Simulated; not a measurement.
# Neighbours in CsSnBr₃, shell by shell

CsSnBr₃, cubic, space group Pm3̄m (No. 221), a = 5.765 Å. The picture shows the structure after relaxing cell and atoms with PBEsol.

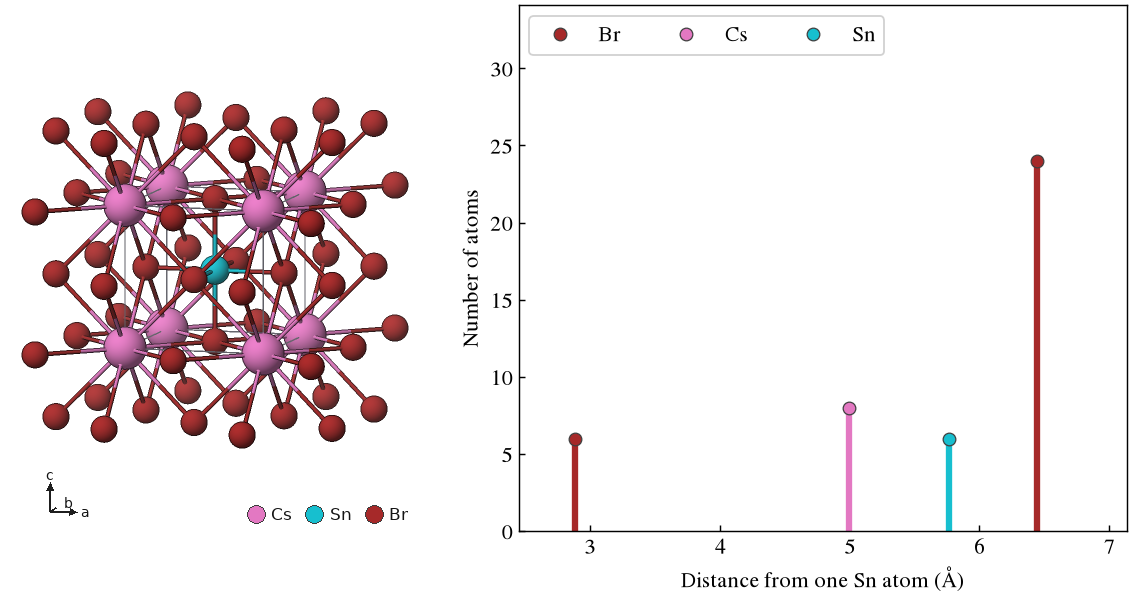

Counting outward from one Sn, the atoms come in shells: 6 Br at 2.88 Å, 8 Cs at 4.99 Å, 6 Sn at 5.77 Å and 24 Br at 6.45 Å. A pair distribution function has its peaks at these distances, each broadened by the atoms' motion. The nearest other Sn atoms lie 5.77 Å away, 2.00 times as far as the first shell.

| distance (Å) | element | atoms |
| --- | --- | --- |
| 2.883 | Br | 6 |
| 4.993 | Cs | 8 |
| 5.765 | Sn | 6 |
| 6.446 | Br | 24 |

Cost of the run (cell relaxation, PBEsol, CsSnBr3, 5 atoms, k-mesh 6×6×6, cutoff 420 eV): 7.2 s of wall time on 4 threads of Arm Neoverse V1, shared host.
